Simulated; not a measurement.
# Al9C: the cost of one run

Program: an electronic-structure code. Level of theory: DFT PBE, scalar-relativistic, plane waves, PAW. These are calculated values, not measurements.

5 further runs of the same task are left out: 1 that didn't finish, 4 set aside as unsound or not needed.

## Step 1: The structure to begin with

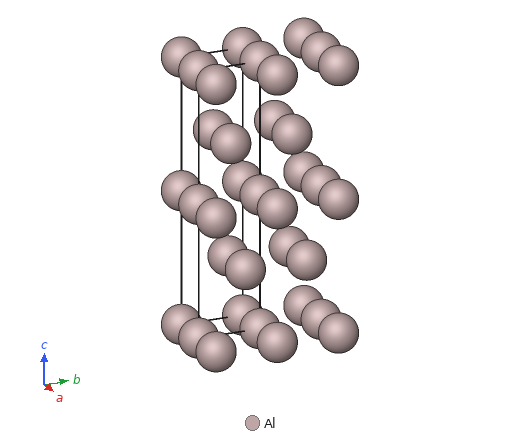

Start, viewed slightly off an axis; aluminium light grey. 2×2×1 cells are drawn. Atoms on the faces are drawn again on the opposite ones.

Structure file:

```
Al
1.0
     2.85354    0.00000    0.00000
    -1.42677    2.47124    0.00000
     0.00000    0.00000    9.38146
Al
4
Direct
  0.00000 0.00000 0.00000
  0.33333 0.66667 0.25000
  0.00000 0.00000 0.50000
  0.66667 0.33333 0.75000
```

It goes back to an entry of the Materials Project, which need not be the stable form.

This cell was relaxed beforehand with the same method: volume 16.54 Å³/atom, gap on the mesh none (metal).

## Step 4: Setting up the map

Atoms count from 1 in the order of the input.

C is moved over the surface cell; relaxed at each place: the height of the adsorbate's atoms; substrate rigid; the origin of the map has the adsorbate above Al9.

First coordinate, position of C10 along the first surface vector, from above Al9: 6 values from 0.000 to 0.833, periodic. Second coordinate, position of C10 along the second surface vector, from above Al9: 6 values from 0.000 to 0.833, periodic.

Relaxed at each point: the height of the adsorbate's atoms; substrate rigid. Points are written as (first, second).

The two vectors of the plane (Å): (2.853, 0.000, 0.000); (-1.427, 2.471, 0.000).

(The set-up runs are not shown.)

## Step 5: The run at (0/6, 0/6) of the map's two axes

Contents of input.yaml:

```yaml
crystal:
  lattice:
    - [2.8535431553, 0.0, 0.0]
    - [-1.4267715776, 2.4712408633, 0.0]
    - [0.0, 0.0, 34.2605581613]
  atoms:
    - { symbol: Al, position: [0.3333333333, 0.6666666667, 0.1167523302] }
    - { symbol: Al, position: [0.0, 0.0, 0.1852090271] }
    - { symbol: Al, position: [0.6666666667, 0.3333333333, 0.2536657239] }
    - { symbol: Al, position: [0.0, 0.0, 0.3221224208] }
    - { symbol: Al, position: [0.3333333333, 0.6666666667, 0.3899858396] }
    - { symbol: Al, position: [0.0, 0.0, 0.457816855] }
    - { symbol: Al, position: [0.6666666667, 0.3333333333, 0.5268325041] }
    - { symbol: Al, position: [0.0, 0.0, 0.595090174] }
    - { symbol: Al, position: [0.3333333333, 0.6666666667, 0.6643370506] }
    - { symbol: C, position: [0.3333333333, 0.6666666667, 0.7221294541] }
basis:
  ecutwfc: 420
kpoints:
  mp_grid: { grid: [9, 9, 1] }
hamiltonian:
  xc: pbe
  pseudopotentials: { kind: paw, paw: { folder: soft_1 } }
scf:
  occupations: { method: gaussian, width: 0.1 }
output:
  forces: true
  eigenvalues: true
relax:
  adjacent_minimum: "off"
  f_tol: 0.025
  max_steps: 16
  constraints: [{ sites: [0, 1, 2, 3, 4, 5, 6, 7, 8] }, { sites: [9], fix: xy }]
efield:
  axis: 3
  dipole_correction: true
  ramp_width: 0.04
```

Launch:

```bash
> dft run input.yaml --threads 1 --pin off --max-ram 3072MiB --backend cpu --events-out ev --progress --plain --runs-dir out
```

Q: Estimate wall time and peak memory on 1 thread of Arm Neoverse V1, shared host.

About 28 s, with a peak of 0.4 GiB.
